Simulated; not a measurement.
# Eu: which moments are parallel?

Eu, cubic, space group Fm3̄m (No. 225). Collinear spins, r²SCAN+U. Red arrows stand for moments up, blue ones for moments down; the arrows' direction in space is only a way to draw them. Thin lines mark a cell that repeats in the calculation.

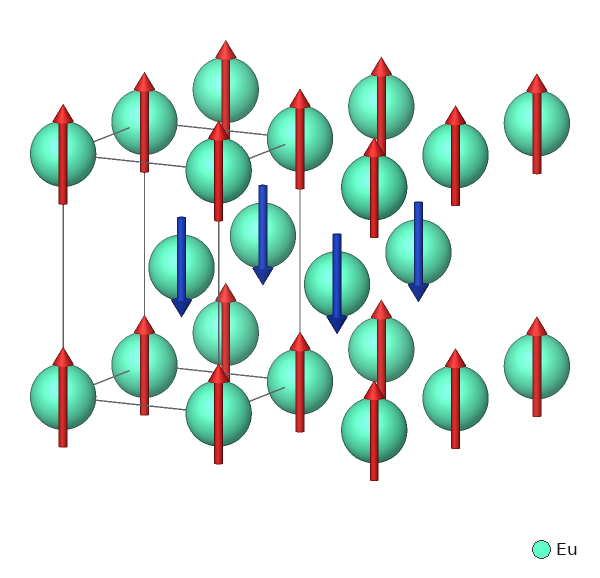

The Eu atoms carry 7.08 μB each, as the program attributes them to the atoms. Counted once each, as many moments point up as down, so the order is antiferromagnetic; the picture shows some atoms more than once. Seen from any one Eu atom, of the 12 Eu at 3.94 Å, 4 are parallel and 8 antiparallel; all six Eu at 5.58 Å are parallel; of the 24 Eu at 6.83 Å, 8 are parallel and 16 antiparallel. One run doesn't tell whether another order has a lower energy.

The underlying crystal structure is not the ambient form of Eu, or its cell was measured under non-ambient conditions.

The run (SCF, r2SCAN+U, spin-polarised, Eu, 2 atoms, k-mesh 10×5×10, cutoff 500 eV) took 32 s on 2 threads of Arm Neoverse V2, shared host.
